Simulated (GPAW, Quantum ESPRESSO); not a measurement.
## Cu K ELNES/XANES of Cu2S (Fm-3m) from DFT

Aim: the Cu K edge of Cu2S (Fm-3m) by two routes, a Lanczos recursion (XSpectra) and a sum over empty bands (GPAW), to see which features are robust.

Method: core-hole supercells, plane-wave PAW LDA (first program; GPAW 26.7.0 follows as the second), in Quantum ESPRESSO 7.5.

## 1. Starting point

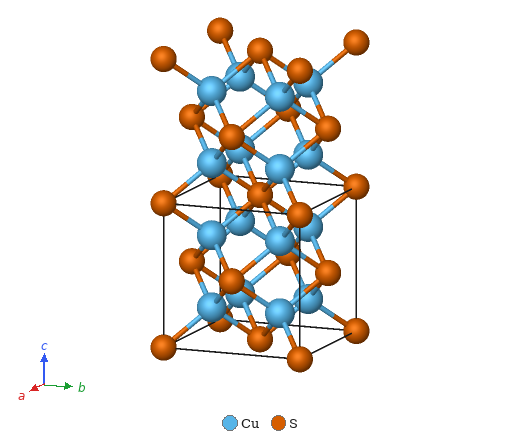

The cell as given, slightly off an axis (copper blue, sulfur orange). 1×1×2 cells are drawn. This picture shows the conventional cell, with its axes. Some periodic images of atoms are drawn too.

## 2. The field without a hole (Quantum ESPRESSO)

A plain self-consistent run shows whether there is a gap, which decides the set-up of the core-hole run.

The input, scf.in:

```
&control
   calculation='scf', prefix='x', pseudo_dir='../pp', outdir='tmp', tprnfor=.true.
/
&system
   ibrav=0, nat=3, ntyp=3, nbnd=18
   ecutwfc=61, ecutrho=340
   occupations='smearing', smearing='mv', degauss=0.015
/
&electrons
   conv_thr=3.0e-08, electron_maxstep=120
   mixing_beta=0.5
/
ATOMIC_SPECIES
Cu3 1.0 Cu.lda-dn-kjpaw.UPF
Cu 1.0 Cu.lda-dn-kjpaw.UPF
S 1.0 S.lda-nl-kjpaw.UPF
CELL_PARAMETERS angstrom
  0.00000000 2.77647800 2.77647800
  2.77647800 0.00000000 2.77647800
  2.77647800 2.77647800 0.00000000
ATOMIC_POSITIONS crystal
Cu3  0.25000000 0.25000000 0.25000000
Cu   0.75000000 0.75000000 0.75000000
S    0.00000000 0.00000000 0.00000000
K_POINTS automatic
8 8 8 0 0 0
```

The input, Cu.lda-dn-kjpaw.ld1.in:

```
&input
   title='Cu', zed=29., rel=1, iswitch=3, dft='PZ',
   config='[Ar] 4s1.5 4p0 3d9.5'
/
&inputp
   file_pseudopw='Cu.lda-dn-kjpaw.UPF', author='',
   lpaw=.true.,
   pseudotype=3,
   lloc=-1,
   rcloc=1.9,
   which_augfun='PSQ',
   rmatch_augfun_nc=.true.,
   nlcc=.true.,
   new_core_ps=.true.,
   rcore=1.0,
   tm=.true.,
   lgipaw_reconstruction=.true., use_paw_as_gipaw=.true.
/
6
4S  1  0  1.50  0.00  1.30  2.10  0.0
4S  1  0  0.00  6.10  1.30  2.10  0.0
4P  2  1  0.00  0.00  1.30  2.10  0.0
4P  2  1  0.00  6.30  1.30  2.10  0.0
3D  3  2  9.50  0.00  1.30  1.80  0.0
3D  3  2  0.00 -0.20  1.30  1.80  0.0
```

The input, S.lda-nl-kjpaw.ld1.in:

```
&input
   title='S', zed=16., rel=1, iswitch=3, dft='PZ',
   config='[Ne] 3s2 3p4 3d-1'
/
&inputp
   file_pseudopw='S.lda-nl-kjpaw.UPF', author='',
   lpaw=.true.,
   pseudotype=3,
   lloc=2,
   which_augfun='PSQ',
   rmatch_augfun_nc=.true.,
   nlcc=.true.,
   new_core_ps=.true.,
   rcore=1.5,
   tm=.true.,
   lgipaw_reconstruction=.true., use_paw_as_gipaw=.true.
/
5
3S  1  0  2.00  0.00  1.50  1.70  0.0
3S  1  0  0.00  6.00  1.50  1.70  0.0
3P  2  1  4.00  0.00  1.50  1.70  0.0
3P  2  1  0.00  3.00  1.50  1.70  0.0
3D  3  2  0.00  1.50  1.60  1.60  0.0
```

On the command line:

```sh
OMP_NUM_THREADS=1 mpirun --oversubscribe --bind-to none -np 4 pw.x -nk 4 -in scf.in > scf.out
```

The program printed:

```text
     [... banner and references ...]
using ibrav=0 with symmetry is DISCOURAGED, use correct ibrav instead

     G-vector sticks info
     --------------------

     Using Slab Decomposition

     bravais-lattice index     =            0
     lattice parameter (alat)  =       7.4201  a.u.
     unit-cell volume          =     288.8746 (a.u.)^3
     number of atoms/cell      =            3
     number of atomic types    =            3
     number of electrons       =        28.00
     number of Kohn-Sham states=           18
     kinetic-energy cutoff     =      61.0000  Ry
     charge density cutoff     =     340.0000  Ry
     scf convergence threshold =      3.0E-08
     mixing beta               =       0.5000
     number of iterations used =            8  plain     mixing
     Exchange-correlation= SLA  PZ   NOGX NOGC
                           (   1   1   0   0   0   0   0)

     celldm(1)=   7.420072  celldm(2)=   0.000000  celldm(3)=   0.000000
     celldm(4)=   0.000000  celldm(5)=   0.000000  celldm(6)=   0.000000

     crystal axes: (cart. coord. in units of alat)
               a(1) = (   0.000000   0.707107   0.707107 )
               a(2) = (   0.707107   0.000000   0.707107 )
               a(3) = (   0.707107   0.707107   0.000000 )

     reciprocal axes: (cart. coord. in units 2 pi/alat)
               b(1) = ( -0.707107  0.707107  0.707107 )
               b(2) = (  0.707107 -0.707107  0.707107 )
               b(3) = (  0.707107  0.707107 -0.707107 )

     PseudoPot. #1 for Cu:     Pseudo is Projector augmented-wave + core cor, Zval = 11.0

     PseudoPot. #2 for Cu:     Pseudo is Projector augmented-wave + core cor, Zval = 11.0

     ../pp/S.lda-nl-kjpaw.UPF
     Pseudo is Projector augmented-wave + core cor, Zval =  6.0
     Shape of augmentation charge: PSQ
     Using radial grid of 1151 points,  4 beta functions with:
                l(1) =   0
                l(2) =   0
                l(3) =   1
                l(4) =   1
     Q(r) pseudized with 0 coefficients

     atomic species   valence    mass     pseudopotential
     Cu3              11.00     1.00000     Cu( 1.00)
     Cu               11.00     1.00000     Cu( 1.00)
     S                 6.00     1.00000     S ( 1.00)

     24 Sym. Ops. (no inversion) found

   Cartesian axes

     site n.     atom                  positions (alat units)
         1        Cu3    tau(   1) = (   0.3535534   0.3535534   0.3535534  )
         2        Cu     tau(   2) = (   1.0606602   1.0606602   1.0606602  )
         3        S      tau(   3) = (   0.0000000   0.0000000   0.0000000  )

     number of k points=    29  Marzari-Vanderbilt smearing, width (Ry)=  0.0150
                       cart. coord. in units 2pi/alat
        k(    1) = (   0.0000000   0.0000000   0.0000000), wk =   0.0039062
        k(    2) = (   0.0883883   0.0883883  -0.0883883), wk =   0.0312500
        k(    3) = (   0.1767767   0.1767767  -0.1767767), wk =   0.0312500
        k(    4) = (   0.2651650   0.2651650  -0.2651650), wk =   0.0312500
        k(    5) = (  -0.3535534  -0.3535534   0.3535534), wk =   0.0156250
[...]
k(   27) = (   0.0000000  -0.3535534   0.5303301), wk =   0.0937500
        k(   28) = (  -0.7071068   0.1767767  -0.0000000), wk =   0.0468750
        k(   29) = (  -0.7071068   0.3535534   0.0000000), wk =   0.0234375

     Dense  grid:    30731 G-vectors     FFT dimensions: (  45,  45,  45)

     Smooth grid:    18643 G-vectors     FFT dimensions: (  40,  40,  40)

     Initial potential from superposition of free atoms

     starting charge      27.9996, renormalised to      28.0000
     Starting wfcs are   22 randomized atomic wfcs
     Checking if some PAW data can be deallocated...

     per-process dynamical memory:    53.7 Mb

     Self-consistent Calculation

     iteration #  1     ecut=    61.00 Ry     beta= 0.50
     Davidson diagonalization with overlap
[...]
iteration #  7     ecut=    61.00 Ry     beta= 0.50
     Davidson diagonalization with overlap
     ethr =  3.59E-09,  avg # of iterations =  2.3

     total energy              =    -479.79275990 Ry
     estimated scf accuracy    <       0.00000095 Ry

     iteration #  8     ecut=    61.00 Ry     beta= 0.50
     Davidson diagonalization with overlap
     ethr =  3.38E-09,  avg # of iterations =  2.0

     End of self-consistent calculation

          k = 0.0000 0.0000 0.0000 (  2277 PWs)   bands (ev):

    -4.9599   4.6500   4.6500   4.6500   6.5555   6.5555   8.0306   8.0306
     8.0306   8.5004   8.5004   9.3993  10.4190  10.4190  10.4190  13.6546
    13.6546  13.6546

          k = 0.0884 0.0884-0.0884 (  2319 PWs)   bands (ev):

    -4.8466   4.3392   4.6830   4.6830   6.6095   6.6095   7.9421   7.9756
     7.9756   8.3881   8.3881   9.2094  10.2707  10.2707  10.5655  13.5806
    14.0457  14.0457

          k = 0.1768 0.1768-0.1768 (  2316 PWs)   bands (ev):

    -4.5498   3.6428   4.7650   4.7650   6.7716   6.7716   7.7258   7.8113
[...]
14.7109  14.7109

          k = 0.2652 0.2652-0.2652 (  2337 PWs)   bands (ev):

[...]
14.9272  15.5456

          k =-0.3536-0.3536 0.3536 (  2332 PWs)   bands (ev):

[...]
14.9039  16.3400

          k = 0.1768 0.0000 0.0000 (  2321 PWs)   bands (ev):

[...]
k = 0.2652 0.0884-0.0884 (  2319 PWs)   bands (ev):

[...]
k = 0.3536 0.1768-0.1768 (  2317 PWs)   bands (ev):

[...]
k =-0.2652-0.4419 0.4419 (  2332 PWs)   bands (ev):

[...]
k =-0.1768-0.3536 0.3536 (  2333 PWs)   bands (ev):

[...]
k =-0.0884-0.2652 0.2652 (  2327 PWs)   bands (ev):

[...]
k = 0.0000-0.1768 0.1768 (  2311 PWs)   bands (ev):

[...]
k = 0.3536 0.0000 0.0000 (  2293 PWs)   bands (ev):

[...]
k = 0.4419 0.0884-0.0884 (  2329 PWs)   bands (ev):

[...]
k =-0.1768-0.5303 0.5303 (  2319 PWs)   bands (ev):

[...]
k = 0.0000-0.3536 0.3536 (  2325 PWs)   bands (ev):

[...]
k = 0.5303-0.0000 0.0000 (  2337 PWs)   bands (ev):

[...]
k = 0.0000-0.5303 0.5303 (  2329 PWs)   bands (ev):

[...]
k =-0.7071 0.0000 0.0000 (  2346 PWs)   bands (ev):

[...]
k = 0.3536 0.1768 0.0000 (  2325 PWs)   bands (ev):

[...]
k =-0.1768-0.3536 0.5303 (  2328 PWs)   bands (ev):

[...]
k =-0.1768-0.5303 0.7071 (  2337 PWs)   bands (ev):

[...]
k =-0.0884-0.4419 0.6187 (  2315 PWs)   bands (ev):

[...]
k = 0.0000-0.3536 0.5303 (  2314 PWs)   bands (ev):

[...]
14.7917  16.8505

          k =-0.7071 0.1768-0.0000 (  2324 PWs)   bands (ev):

[...]
7.6609   7.8450   7.9746   8.0521   8.6224   8.6879  12.8190  12.9891
    16.6682  17.4013

          k =-0.7071 0.3536 0.0000 (  2328 PWs)   bands (ev):

    -3.7463   3.5155   3.5155   4.8817   6.7501   6.9914   6.9914   7.5914
     7.5914   7.7688   7.8595   7.9349   8.6937   8.6937  14.4451  14.7772
    14.7772  15.1259

     the Fermi energy is    10.4040 ev

!    total energy              =    -479.79276004 Ry
     total all-electron energy =     -7405.751454 Ry
     estimated scf accuracy    <       0.00000001 Ry
     smearing contrib. (-TS)   =       0.00030858 Ry
     internal energy E=F+TS    =    -479.79306861 Ry

     The total energy is F=E-TS. E is the sum of the following terms:
     one-electron contribution =     -82.31729149 Ry
     hartree contribution      =      76.59936353 Ry
     xc contribution           =     -92.95035317 Ry
     ewald contribution        =    -166.77058182 Ry
     one-center paw contrib.   =    -214.35420566 Ry

     convergence has been achieved in   8 iterations

     Forces acting on atoms (cartesian axes, Ry/au):

     atom    1 type  1   force =     0.00000000    0.00000000   -0.00000000
     atom    2 type  2   force =    -0.00000000   -0.00000000    0.00000000
     atom    3 type  3   force =     0.00000000    0.00000000    0.00000000

     Total force =     0.000000     Total SCF correction =     0.000000

     XML data file, charge density, pseudopotentials, collected wavefunctions

=------------------------------------------------------------------------------=
   JOB DONE.
=------------------------------------------------------------------------------=
```

Elapsed: 8.5 s, on 4 MPI ranks of Arm Neoverse V1, shared host; peak memory 0.09 GiB.

Absorbing atoms carry a label of their own (element plus a letter or digit), as the spectrum program needs them as separate species.

The mesh shows no gap, so the system is treated as a metal and the core electron is put at the Fermi level (neutral cell).

## 3. Spectrum without a core hole, Cu atom 1 (Quantum ESPRESSO)

This cheap baseline ignores the attraction of the hole: it shows the absorber's empty states as they are in the ground state.

The absorber has 4 S at 2.40 Å (tetrahedral, site symmetry -43m).

The input, xspectra.in:

```
&input_xspectra
   calculation='xanes_dipole', edge='K'
   prefix='x', outdir='tmp', xiabs=1, xe0=10.404
   xonly_plot=.false., x_save_file='xanes.sav'
   xniter=3000, xcheck_conv=20, xerror=0.005
   xcoordcrys=.false., xepsilon(1)=1, xepsilon(2)=0, xepsilon(3)=0
/
&plot
   xnepoint=413, xemin=-10, xemax=45, terminator=.true., cut_occ_states=.true.
   xgamma=0.4
/
&pseudos
   filecore='../Cu.wfc'
/
&cut_occ
   cut_desmooth=0.1, cut_stepl=0.05, cut_stepu=0.05, cut_ierror=1e-5
/
7 7 7 0 0 0
```

On the command line:

```sh
OMP_NUM_THREADS=1 mpirun --oversubscribe --bind-to none -np 4 xspectra.x -nk 4 -in xspectra.in > xspectra.out
```

The program printed:

```text
     [... banner and references ...]
Reading input_file

     calculation: xanes_dipole

     xepsilon  [cartesian coordinates]:   1.000000   0.000000   0.000000

     xonly_plot: FALSE
        => complete calculation: Lanczos + spectrum plot

     filecore (core-wavefunction file): ../Cu.wfc

     main plot parameters:
        cut_occ_states: TRUE
        gamma_mode:  constant
        -> using xgamma [eV]:  0.40
        xemin [eV]: -10.00
        xemax [eV]:  45.00
        xnepoint:  413
        xe0 [eV]:  10.404000 (energy zero read in input file)

[...]
Results of STEP 1 successfully written in x_save_file
     x_save_file name:
     ->  xanes.sav
     x_save_file version:  2

     ... End STEP 1 ...

     ... Begin STEP 2 ...

     The spectrum is calculated using the following parameters:
        xe0 [eV]:   10.4040
        the occupied states are elimintate from the spectrum
        xemin [eV]: -10.00
        xemax [eV]:  45.00
        xnepoint:  413
        constant broadening parameter [eV]:    0.400
        Core level energy [eV]:  -8979.
         (from electron binding energy of neutral atoms in X-ray data booklet)

     Cross-section successfully written in xanes.dat

     ... End STEP 2 ...

                                END JOB XSpectra
```

Run time: 43 s. Hardware: 4 MPI ranks; peak memory 0.08 GiB.

The core hole lives too briefly for so narrow a line (tabulated full width 1.6 eV). The run keeps xgamma small, and the tables are broadened afterwards: Lorentzian half width 0.78 eV up to 4 eV, rising linearly to 1.75 eV at 25 eV (not a setting of the program: the run's 0.4 eV curve was folded afterwards with a further Lorentzian).

The Cu K spectrum, Cu atom 1, no core hole (energy from the energy zero of the input (xe0, at the border of filled and empty states); intensity scaled to a mean of 1 over the first 20 eV; folded afterwards to Lorentzian half width 0.78 eV up to 4 eV, rising linearly to 1.75 eV at 25 eV; the points at xe0, where the cut of filled states can leave a spike, are interpolated):

```
E (eV)  intensity
  -2.0       0.08
  -0.5       0.12
   1.0       0.26
   2.5       0.52
   4.0       0.87
   5.5       0.84
   7.0       0.83
   8.5       0.97
  10.0       1.07
  11.5       1.23
  13.0       1.41
  14.5       1.38
  16.0       1.49
  17.5       1.18
  19.0       1.10
  20.5       1.22
  22.0       1.18
  23.5       1.23
  25.0       1.30
  26.5       1.32
  28.0       1.29
  29.5       1.21
  31.0       1.14
```

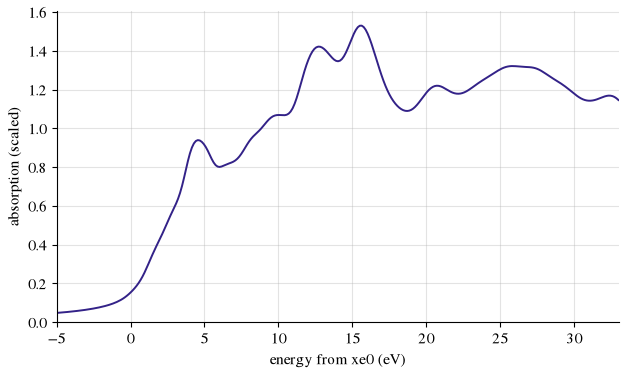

The Cu K edge, Cu atom 1, no core hole: main maxima at 12.7, 15.6 and 25.8 eV.

Main maxima below 30 eV (height): 4.6 eV (0.94), 12.7 eV (1.42), 15.6 eV (1.53), 20.7 eV (1.22) and 25.8 eV (1.32). A K edge sees empty p states on the absorber.

## 4. Reference energy of the supercell (Quantum ESPRESSO)

The photon energy needs a difference of total energies, so the cell and mesh of the coming hole run are first run without a hole.

The input, scf.in:

```
&control
   calculation='scf', prefix='x', pseudo_dir='../pp', outdir='tmp', tprnfor=.true.
/
&system
   ibrav=0, nat=12, ntyp=2, nbnd=69
   ecutwfc=61, ecutrho=340
   occupations='smearing', smearing='mv', degauss=0.015
/
&electrons
   conv_thr=1.2e-07, electron_maxstep=120
   mixing_beta=0.5
/
ATOMIC_SPECIES
Cu 1.0 Cu.lda-dn-kjpaw.UPF
S 1.0 S.lda-nl-kjpaw.UPF
CELL_PARAMETERS angstrom
  0.00000000 -5.55295600 0.00000000
  -5.55295600 0.00000000 0.00000000
  0.00000000 0.00000000 -5.55295600
ATOMIC_POSITIONS crystal
Cu   0.75000000 0.75000000 0.75000000
Cu   0.25000000 0.75000000 0.25000000
Cu   0.75000000 0.25000000 0.25000000
Cu   0.25000000 0.25000000 0.75000000
Cu   0.25000000 0.25000000 0.25000000
Cu   0.75000000 0.25000000 0.75000000
Cu   0.25000000 0.75000000 0.75000000
Cu   0.75000000 0.75000000 0.25000000
S    0.00000000 0.00000000 0.00000000
S    0.50000000 0.00000000 0.50000000
S    0.00000000 0.50000000 0.50000000
S    0.50000000 0.50000000 0.00000000
K_POINTS automatic
5 5 5 0 0 0
```

On the command line:

```sh
OMP_NUM_THREADS=1 mpirun --oversubscribe --bind-to none -np 4 pw.x -nk 4 -in scf.in > scf.out
```

The program printed:

```text
     [... banner and references ...]
[banner, memory and clock lines left out]
Found identity + (  0.5000  0.0000  0.5000) symmetry
     This is a supercell, fractional translations are disabled
     using ibrav=0 with symmetry is DISCOURAGED, use correct ibrav instead

     G-vector sticks info

     bravais-lattice index     =            0
     lattice parameter (alat)  =      10.4936  a.u.
     unit-cell volume          =    1155.4983 (a.u.)^3
[...]
atom    3 type  1   force =    -0.00000463    0.00000463   -0.00000463
[...]
atom   11 type  2   force =    -0.00000000   -0.00000000   -0.00000000
     atom   12 type  2   force =    -0.00000000   -0.00000000   -0.00000000

     Total force =     0.000023     Total SCF correction =     0.000085
     SCF correction compared to forces is large: reduce conv_thr to get better values

     XML data file, charge density, pseudopotentials, collected wavefunctions
[key lines of the parts left out:]
!    total energy              =   -1919.17209239 Ry
the Fermi energy is    10.3991 ev
convergence has been achieved in   8 iterations
```

Wall time 61 s (4 MPI ranks); peak memory 0.28 GiB.

Reference energy: -403041.541 eV with the cores included.

[end of part 1 of 4]

[Banner, clock and machine lines of the logs are left out without a mark of their own.]

[Logs are printed without paths, hosts, clocks, repeated set-up lines and the standing remarks that a program may print on its own settings, such as how far it seeks lower states.]

[Hosts, paths, dates, database ids (printed as entryN), source tags and the programs' standing remarks are cut or masked in the printed files.]

[Lists of maxima count a maximum above −3 eV only where it reaches 4 % of the highest in the window and stands out from its surroundings by 2 % of it (1.5 % where it reaches 55 %); shoulders and weaker maxima are passed over, and of the rest the first, up to two pre-edge ones and the few strongest are named.]
